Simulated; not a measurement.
## Field-gradient calculation, with input and output: Rb4LiSe4O14 (part 1 of 2)

Rb4LiSe4O14 (P1, 23 atoms in the cell), computed with DFT, PBE, plane waves, PAW, no spin polarisation.

The structure derives from a Materials Project entry. Figures and captions count atoms from 1; the log counts them from 0 in places.

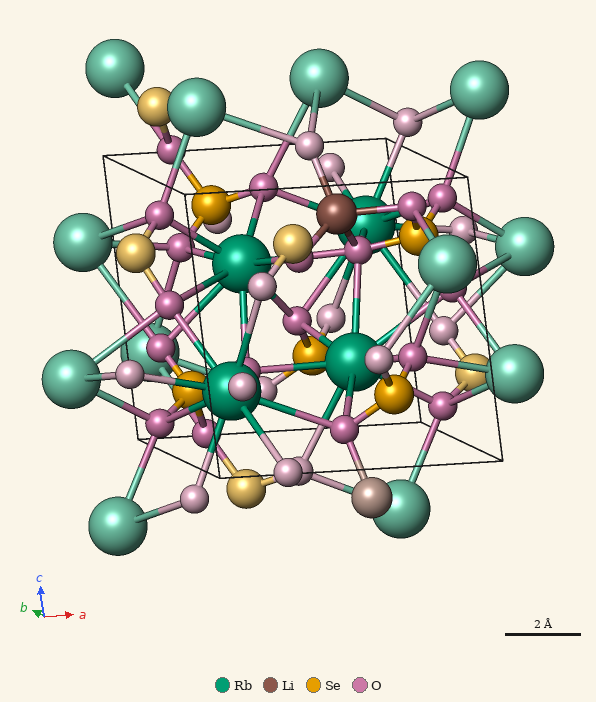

The structure as given in the input (ball-and-stick view of the cell of the calculation, seen slightly off an axis; neighbours outside the cell are drawn fainter). An atom can appear more than once, as a periodic image.

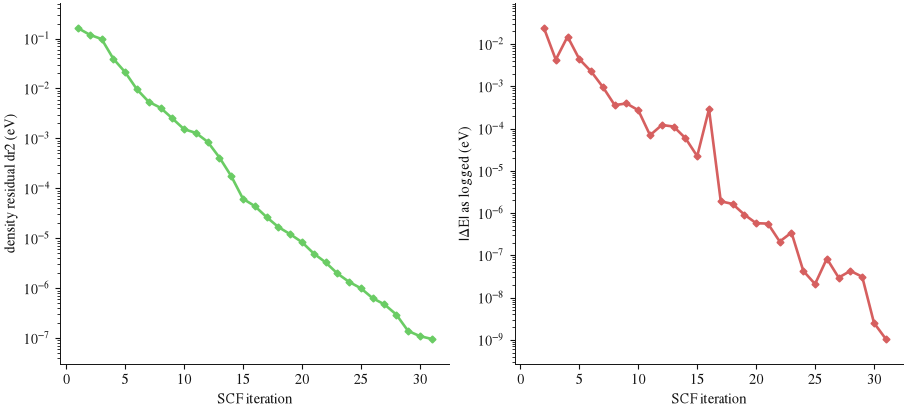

Convergence of the self-consistent field: density residual dr2 and size of the energy change against the SCF iteration. The residual falls at every step.

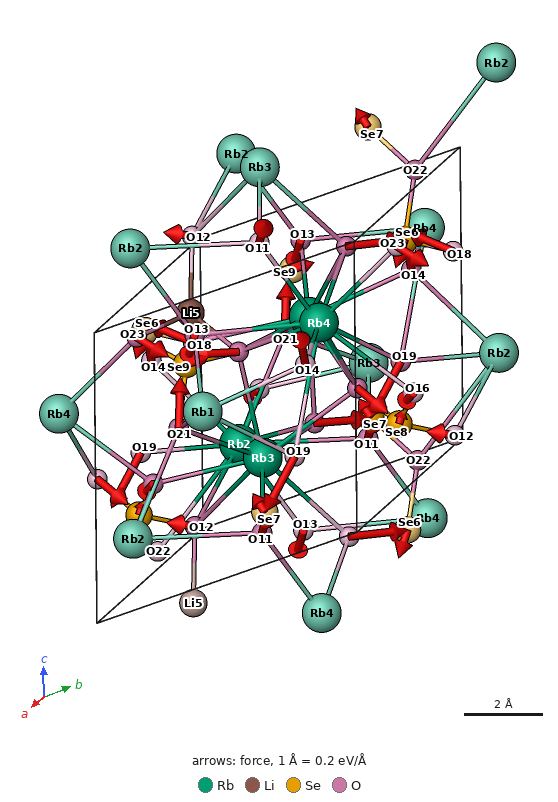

Forces on the atoms as red arrows (ball-and-stick view of the cell of the calculation, seen slightly off an axis; neighbours outside the cell are drawn fainter; atoms are numbered from 1 in the order of the input); the smallest are left out. The largest act on O10 (0.34 eV/Å); O14, O15, O19 (0.33 eV/Å); O11 (0.32 eV/Å); O13, O18 (0.30 eV/Å), among others. The geometry is not a stationary point of this energy.

The input that produced these results follows, with the program's output.

### Input
```yaml
crystal:
  lattice:
    - [7.9202922205, 0.0, 0.0]
    - [0.1846550719, 7.9486678057, 0.0]
    - [0.2102071507, 3.4059978787, 7.2055671787]
  atoms:
    - { symbol: Rb, position: [0.316408, 0.543086, 0.662302] }
    - { symbol: Rb, position: [0.132139, 0.195638, 0.272731] }
    - { symbol: Rb, position: [0.65714, 0.500854, 0.301277] }
    - { symbol: Rb, position: [0.836194, 0.795038, 0.73248] }
    - { symbol: Li, position: [0.578502, 0.197566, 0.869524] }
    - { symbol: Se, position: [0.337255, 0.922588, 0.816225] }
    - { symbol: Se, position: [0.12962, 0.700773, 0.205441] }
    - { symbol: Se, position: [0.654249, 0.023812, 0.252525] }
    - { symbol: Se, position: [0.885421, 0.305912, 0.758355] }
    - { symbol: O, position: [0.484638, 0.758584, 0.892174] }
    - { symbol: O, position: [0.98334, 0.629358, 0.108793] }
    - { symbol: O, position: [0.506119, 0.176686, 0.117099] }
    - { symbol: O, position: [0.006854, 0.388029, 0.873616] }
    - { symbol: O, position: [0.202476, 0.891749, 0.678446] }
    - { symbol: O, position: [0.287547, 0.550088, 0.284299] }
    - { symbol: O, position: [0.762853, 0.124344, 0.36385] }
    - { symbol: O, position: [0.701215, 0.430311, 0.702129] }
    - { symbol: O, position: [0.410526, 0.137342, 0.732251] }
    - { symbol: O, position: [0.06275, 0.790359, 0.347363] }
    - { symbol: O, position: [0.563033, 0.827854, 0.407506] }
    - { symbol: O, position: [0.983144, 0.314293, 0.568255] }
    - { symbol: O, position: [0.219485, 0.916168, 0.018829] }
    - { symbol: O, position: [0.815757, 0.087903, 0.897024] }
kpoints:
  mp_grid: { grid: [4, 5, 5] }
scf:
  occupations: { method: fermi_dirac, width: 0.05 }
hamiltonian:
  xc: pbe
  pseudopotentials: { kind: paw }
output:
  forces: true
  stress: true
  populations: true
  efg:
    quadrupole_moments_barn: { Rb: 0.1335, Li: -0.0401, O: -0.02558 }
    contact_densities: true
basis:
  ecutrho_ratio: 12
```

Launched with:
```bash
dft run input.yaml --threads 2 --pin off --max-ram 5120MiB --backend cpu --events-out ev --progress --plain --runs-dir out
```

### What the program printed
```
Rb: output.efg is read without spin–orbit coupling, which moves field gradients at and beside such atoms by some per cent and up to a factor of two; PAW files take it under magnetization.noncollinear and magnetization.spin_orbit
Engine: dft, x86_64-unknown-linux-gnu
Pseudopotentials: kind: paw
Pseudopotential: Rb, paw, valence charge 9, recommended cutoff 420 eV (normal), Rb.paw
Pseudopotential: Li, paw, valence charge 3, recommended cutoff 420 eV (normal), Li.paw
Pseudopotential: Se, paw, valence charge 16, recommended cutoff 420 eV (normal), Se.paw
Pseudopotential: O, paw, valence charge 6, recommended cutoff 420 eV (normal), O.paw
Functional definition: PBE
  parameter kappa = 0.804
  parameter beta = 0.06672455060314922
  exchange = pbe_x(kappa = kappa, mu = beta*pi^2/3)
  correlation = pbe_c(beta = beta)
Crystal: 23 atoms, lattice volume = 453.632 Å³
Basis set: ecut = 420 eV, 8893 PW (Γ), exchange–correlation on 192×192×192 points (8 copies of the dense FFT grid, shifted against one another)
Bands: 117, of which v1, the nominal top of the filled ones, is band 94 counted from 1 (93 counted from 0)
Symmetry: 1 space group operations
Space group: P1 (ITA 1), of the structure as read, at distance tolerance 7.7e-5 Å
k-points: 51 of 100 (time reversal used)
Non-local potential: Rb, projectors of the file, l = 0: 3, l = 1: 2, l = 2: 2
Non-local potential: Li, projectors of the file, l = 0: 3, l = 1: 2, l = 2: 1
Non-local potential: Se, projectors of the file, l = 0: 2, l = 1: 2, l = 2: 3, l = 3: 1
Non-local potential: O, projectors of the file, l = 0: 2, l = 1: 2, l = 2: 1
PAW form: soft (Blöchl's): semilocal exchange-correlation on the pseudo side does not see the compensation charge
PAW one-centre angular grid: Rb, 110 points (default); XC on 64 Gauss nodes
PAW one-centre angular grid: Li, 110 points (default); XC on 64 Gauss nodes
PAW one-centre angular grid: Se, 590 points (default); XC on 64 Gauss nodes
PAW one-centre angular grid: O, 110 points (default); XC on 64 Gauss nodes
Initial density: superposition of atomic densities (neutral atoms: chi_scale 0, normalization atom), corrected by the library's trained network
Initial wavefunctions: pseudopotential atomic-orbital guess
Functional: x = pbe(κ = 0.804, μ = 0.2195149727645171), c = pbe(β = 0.06672455060314922)
SCF iter   1: F=—  HF=-43086.799530 eV  |F-HF|=—  |Δ(HF+E_count)|=         —  Δρ=4.88e-3  dr2=1.62e-1  ethr=1.77e-3  ⟨swp⟩=6.1  Hψ=26071  notcnv=0  defer=113
preconditioner: auto → LDOS  [metal: Δε(μ)=0.001 eV  Ē_g=13.930 eV  σ=0.050 eV  W_gap=0.01  n_scr=90 (ndim 8)  ℏωp=20.4 eV  f_vac=0.212  D(μ)=9.90/eV (n_scr^D=66)  β→1.0]
SCF iter   2: F=—  HF=-43086.775545 eV  |F-HF|=—  |Δ(HF+E_count)|=   2.40e-2  Δρ=4.50e-3  dr2=1.19e-1  ethr=8.68e-5  ⟨swp⟩=3.0  Hψ=8974  notcnv=0  defer=893
SCF iter   3: F=—  HF=-43086.771251 eV  |F-HF|=—  |Δ(HF+E_count)|=   4.29e-3  Δρ=4.30e-3  dr2=9.79e-2  ethr=6.38e-5  ⟨swp⟩=3.0  Hψ=8827  notcnv=0  defer=893
SCF iter   4: F=—  HF=-43086.756146 eV  |F-HF|=—  |Δ(HF+E_count)|=   1.51e-2  Δρ=2.57e-3  dr2=3.93e-2  ethr=5.24e-5  ⟨swp⟩=2.0  Hψ=8451  notcnv=0  defer=893
SCF iter   5: F=—  HF=-43086.751734 eV  |F-HF|=—  |Δ(HF+E_count)|=   4.41e-3  Δρ=1.87e-3  dr2=2.12e-2  ethr=2.10e-5  ⟨swp⟩=2.1  Hψ=8713  notcnv=0  defer=867
SCF iter   6: F=—  HF=-43086.749477 eV  |F-HF|=—  |Δ(HF+E_count)|=   2.26e-3  Δρ=1.34e-3  dr2=9.61e-3  ethr=1.13e-5  ⟨swp⟩=2.3  Hψ=7280  notcnv=0  defer=811
SCF iter   7: F=—  HF=-43086.748514 eV  |F-HF|=—  |Δ(HF+E_count)|=   9.63e-4  Δρ=1.06e-3  dr2=5.41e-3  ethr=5.14e-6  ⟨swp⟩=2.0  Hψ=5895  notcnv=0  defer=811
SCF iter   8: F=—  HF=-43086.748154 eV  |F-HF|=—  |Δ(HF+E_count)|=   3.60e-4  Δρ=8.95e-4  dr2=4.11e-3  ethr=2.89e-6  ⟨swp⟩=2.0  Hψ=6834  notcnv=0  defer=811
SCF iter   9: F=—  HF=-43086.747759 eV  |F-HF|=—  |Δ(HF+E_count)|=   3.95e-4  Δρ=6.77e-4  dr2=2.52e-3  ethr=2.20e-6  ⟨swp⟩=2.0  Hψ=6834  notcnv=0  defer=811
SCF iter  10: F=—  HF=-43086.747486 eV  |F-HF|=—  |Δ(HF+E_count)|=   2.73e-4  Δρ=5.22e-4  dr2=1.53e-3  ethr=1.34e-6  ⟨swp⟩=2.0  Hψ=6482  notcnv=0  defer=811
SCF iter  11: F=—  HF=-43086.747416 eV  |F-HF|=—  |Δ(HF+E_count)|=   6.98e-5  Δρ=4.76e-4  dr2=1.29e-3  ethr=8.20e-7  ⟨swp⟩=2.0  Hψ=6479  notcnv=0  defer=811
SCF iter  12: F=—  HF=-43086.747294 eV  |F-HF|=—  |Δ(HF+E_count)|=   1.22e-4  Δρ=3.95e-4  dr2=8.55e-4  ethr=6.92e-7  ⟨swp⟩=2.0  Hψ=6559  notcnv=0  defer=811
SCF iter  13: F=—  HF=-43086.747182 eV  |F-HF|=—  |Δ(HF+E_count)|=   1.12e-4  Δρ=2.84e-4  dr2=4.15e-4  ethr=4.57e-7  ⟨swp⟩=2.0  Hψ=7197  notcnv=0  defer=811
SCF iter  14: F=—  HF=-43086.747123 eV  |F-HF|=—  |Δ(HF+E_count)|=   5.95e-5  Δρ=1.98e-4  dr2=1.76e-4  ethr=2.22e-7  ⟨swp⟩=2.1  Hψ=7955  notcnv=0  defer=811
SCF iter  15: F=—  HF=-43086.747100 eV  |F-HF|=—  |Δ(HF+E_count)|=   2.23e-5  Δρ=1.21e-4  dr2=6.17e-5  ethr=9.43e-8  ⟨swp⟩=2.0  Hψ=8262  notcnv=0  defer=811
SCF iter  16: F=—  HF=-43086.746812 eV  |F-HF|=—  |Δ(HF+E_count)|=   2.89e-4  Δρ=9.67e-5  dr2=4.42e-5  ethr=3.30e-8  ⟨swp⟩=2.0  Hψ=7632  notcnv=0  defer=812
SCF iter  17: F=—  HF=-43086.746814 eV  |F-HF|=—  |Δ(HF+E_count)|=   1.90e-6  Δρ=7.08e-5  dr2=2.66e-5  ethr=2.36e-8  ⟨swp⟩=2.0  Hψ=7209  notcnv=0  defer=812
SCF iter  18: F=—  HF=-43086.746812 eV  |F-HF|=—  |Δ(HF+E_count)|=   1.65e-6  Δρ=5.60e-5  dr2=1.68e-5  ethr=1.42e-8  ⟨swp⟩=2.0  Hψ=6404  notcnv=0  defer=812
SCF iter  19: F=—  HF=-43086.746811 eV  |F-HF|=—  |Δ(HF+E_count)|=   9.20e-7  Δρ=4.84e-5  dr2=1.21e-5  ethr=8.97e-9  ⟨swp⟩=1.4  Hψ=5192  notcnv=0  defer=812
SCF iter  20: F=—  HF=-43086.746811 eV  |F-HF|=—  |Δ(HF+E_count)|=   5.77e-7  Δρ=4.13e-5  dr2=8.38e-6  ethr=6.49e-9  ⟨swp⟩=2.0  Hψ=7059  notcnv=0  defer=812
SCF iter  21: F=—  HF=-43086.746810 eV  |F-HF|=—  |Δ(HF+E_count)|=   5.64e-7  Δρ=3.23e-5  dr2=4.96e-6  ethr=4.48e-9  ⟨swp⟩=2.0  Hψ=6983  notcnv=0  defer=812
SCF iter  22: F=—  HF=-43086.746810 eV  |F-HF|=—  |Δ(HF+E_count)|=   2.12e-7  Δρ=2.63e-5  dr2=3.31e-6  ethr=2.65e-9  ⟨swp⟩=2.0  Hψ=5658  notcnv=0  defer=812
SCF iter  23: F=—  HF=-43086.746810 eV  |F-HF|=—  |Δ(HF+E_count)|=   3.46e-7  Δρ=2.03e-5  dr2=1.98e-6  ethr=1.77e-9  ⟨swp⟩=1.9  Hψ=5345  notcnv=0  defer=812
SCF iter  24: F=—  HF=-43086.746809 eV  |F-HF|=—  |Δ(HF+E_count)|=   4.29e-8  Δρ=1.65e-5  dr2=1.34e-6  ethr=1.06e-9  ⟨swp⟩=2.0  Hψ=6855  notcnv=0  defer=812
SCF iter  25: F=—  HF=-43086.746809 eV  |F-HF|=—  |Δ(HF+E_count)|=   2.09e-8  Δρ=1.39e-5  dr2=9.99e-7  ethr=7.15e-10  ⟨swp⟩=2.0  Hψ=7012  notcnv=0  defer=812
SCF iter  26: F=—  HF=-43086.746809 eV  |F-HF|=—  |Δ(HF+E_count)|=   8.37e-8  Δρ=1.08e-5  dr2=6.32e-7  ethr=5.34e-10  ⟨swp⟩=1.4  Hψ=5187  notcnv=0  defer=812
SCF iter  27: F=—  HF=-43086.746809 eV  |F-HF|=—  |Δ(HF+E_count)|=   2.97e-8  Δρ=9.45e-6  dr2=4.75e-7  ethr=3.38e-10  ⟨swp⟩=2.0  Hψ=6232  notcnv=0  defer=812
SCF iter  28: F=—  HF=-43086.746809 eV  |F-HF|=—  |Δ(HF+E_count)|=   4.28e-8  Δρ=7.69e-6  dr2=2.98e-7  ethr=2.54e-10  ⟨swp⟩=2.0  Hψ=7980  notcnv=0  defer=812
SCF iter  29: F=—  HF=-43086.746809 eV  |F-HF|=—  |Δ(HF+E_count)|=   3.11e-8  Δρ=5.46e-6  dr2=1.40e-7  ethr=1.59e-10  ⟨swp⟩=2.0  Hψ=6803  notcnv=0  defer=812
SCF iter  30: F=—  HF=-43086.746809 eV  |F-HF|=—  |Δ(HF+E_count)|=   2.51e-9  Δρ=4.84e-6  dr2=1.10e-7  ethr=5.35e-11  ⟨swp⟩=11.6  Hψ=25525  notcnv=0
SCF iter  31: F=-43086.746809 eV  HF=-43086.746809 eV  |F-HF|=8.30e-8  |Δ(HF+E_count)|=   1.05e-9  Δρ=4.48e-6  dr2=9.67e-8  ethr=5.35e-11  ⟨swp⟩=3.9  Hψ=14794  notcnv=0
SCF 1 converged in 31 iterations: F = -43086.746809 eV  dr2 = 9.67e-8
  greatest PAW one-centre occupation: 1.000 electrons in one spin orbital (limit 2), on the Se atom at site 6 (counted from 0), in its partial waves of l = 2
SCF converged after 31 iterations
Free energy (F): -43086.746809 eV
Harris-Foulkes:  -43086.746809 eV  (|F-HF|=8.30e-8)
Internal energy: -43086.677706 eV  (E = F + TS)
E sigma→0 (E₀):  -43086.712257 eV
Entropy (-TS):   -0.069104 eV (-3.005 meV/atom)
Fermi energy:    2.894370 eV
--- Per-component energies (eV) ---
  E_band       = -2809.561785
  E_kinetic    = 3696.676634
  E_local      = -23889.526982  (includes V_loc(G=0)·N_el)
  E_nonlocal   = -1008.967877
  E_hartree    = 10243.243894
  E_xc         = -1973.801729
  E_vxc        = -2260.733429  (∫ρ·V_xc dr)
  E_paw        = -20377.920583  (= ΣΔE_a)
  E_vpaw       = 166.503368  (= ΣTr[D̂ρ^β])
  E_aug_tail   = 0.000049  (compensation charges beyond the density's cutoff)
  E_ewald      = -9776.381112
  E_smearing   = -0.069104  (= −TS)
  E_closure    = 0.000000  (closes the sum)
  Σ components = -43086.746809   (vs F -43086.746809, Δ=0.00e0)
--- Forces (eV/Å), atoms counted from 1 ---
  atom   1  Rb    -0.00089162     0.01497722    -0.01535388
  atom   2  Rb    -0.00596737    -0.00426625     0.00343946
  atom   3  Rb     0.00489656    -0.00657922    -0.00174773
  atom   4  Rb    -0.01001271    -0.00144400    -0.01576077
  atom   5  Li     0.00457826     0.00142113     0.02455380
  atom   6  Se     0.08414044    -0.07523887    -0.11265798
  atom   7  Se    -0.04187618    -0.04091904     0.10931035
  atom   8  Se    -0.03735008     0.04079005     0.06011468
  atom   9  Se    -0.04008239     0.11355364    -0.01028963
  atom  10  O     -0.23431538     0.21171261    -0.11252192
  atom  11  O      0.22233766     0.18546563     0.12586921
  atom  12  O      0.11819461    -0.08715480     0.09139855
  atom  13  O     -0.16882384    -0.18759725    -0.15274915
  atom  14  O      0.20972858     0.14558082     0.21120759
  atom  15  O     -0.24582449     0.17899794    -0.11928025
  atom  16  O     -0.12560854    -0.15221509    -0.06747779
  atom  17  O      0.19835035    -0.17660226     0.10953636
  atom  18  O     -0.07675726    -0.23324593     0.16156017
  atom  19  O      0.10983518    -0.23354868    -0.20462584
  atom  20  O      0.10478640     0.15429221    -0.16268664
  atom  21  O     -0.13388465     0.06321841     0.22809806
  atom  22  O      0.00931198    -0.06206530    -0.00450351
  atom  23  O      0.05509885     0.15067953    -0.14533934
  max |Σ_I F_I| component: 1.88e-4 eV/Å
```

Timing: the run behind this (23 atoms in its input) took 11 min on 2 threads of Intel Xeon at 2.5 GHz (Skylake/Cascade Lake), with a peak memory of 2.8 GiB. The host was shared, and the program was a development build.
